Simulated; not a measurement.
# GdRh₃Si₂: which moments are parallel?

GdRh₃Si₂, hexagonal, space group P6/mmm (No. 191). Collinear spins, PBEsol+U. Red arrows stand for moments up, blue ones for moments down; the arrows' direction in space is only a way to draw them. Other atoms are drawn small. Thin lines mark a cell that repeats in the calculation.

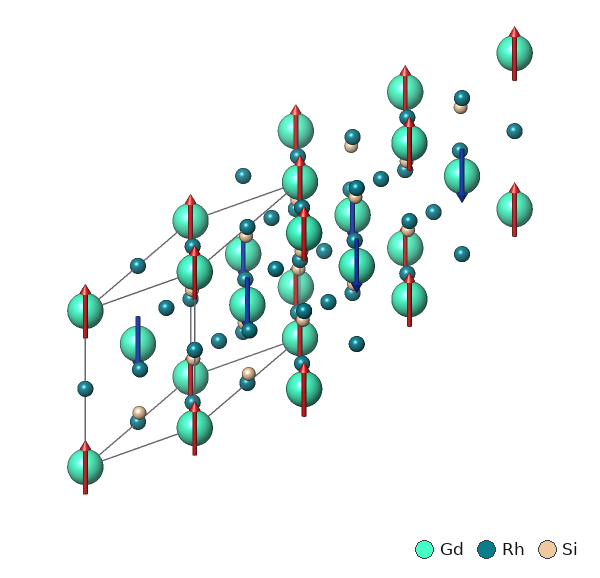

The Gd atoms carry 7.07 μB each, as the program attributes them to the atoms. Counted once each, as many moments point up as down, so the order is antiferromagnetic; the picture shows some atoms more than once. Seen from any one Gd atom, both Gd at 3.65 Å are antiparallel; of the 6 Gd at 5.51 Å, 2 are parallel and 4 antiparallel; of the 12 Gd at 6.61 Å, 8 are parallel and 4 antiparallel. Whether this order is the lowest in energy takes runs of other orders to tell.

Run time: 2 min on 4 threads of Arm Neoverse V2, shared host (SCF, PBEsol+U, spin-polarised, GdSi2Rh3, 12 atoms, k-mesh 10×10×10, cutoff 420 eV).
